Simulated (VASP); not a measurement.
# Where the states of SiO₂ lie

Stishovite (SiO₂) (space group P4₂/mnm, No. 136), with a = 4.157 Å and c = 2.667 Å. Calculated in VASP with the LDA functional (7 × 7 × 11 k-points). The cell was relaxed with LDA. Zero is the top of the valence band.

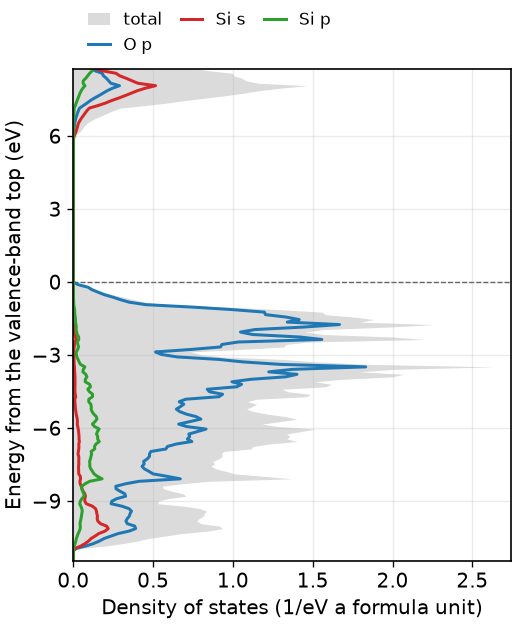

## Read from the plot

1. How wide is the gap?
2. What is the uppermost eV of filled states made of?
3. What makes up the first eV above the gap?

## Answers

1. 5.76 eV.
2. Mostly O p (about 80 %).
3. A mix of Si s (40 %) and O s (25 %).

Gaps from LDA tend to fall short of measured ones. The curves by orbital and the shares of the total count only what lies inside spheres round the atoms; the rest lies between them. SiO₂ usually takes another structure.

Measured cost: 12 s on 4 MPI ranks of Intel Xeon Platinum 8259CL at 2.50GHz (Skylake/Cascade Lake), shared host (VASP, SCF and DOS, LDA, SiO2, 6 atoms, k-mesh 7×7×11, cutoff 520 eV).
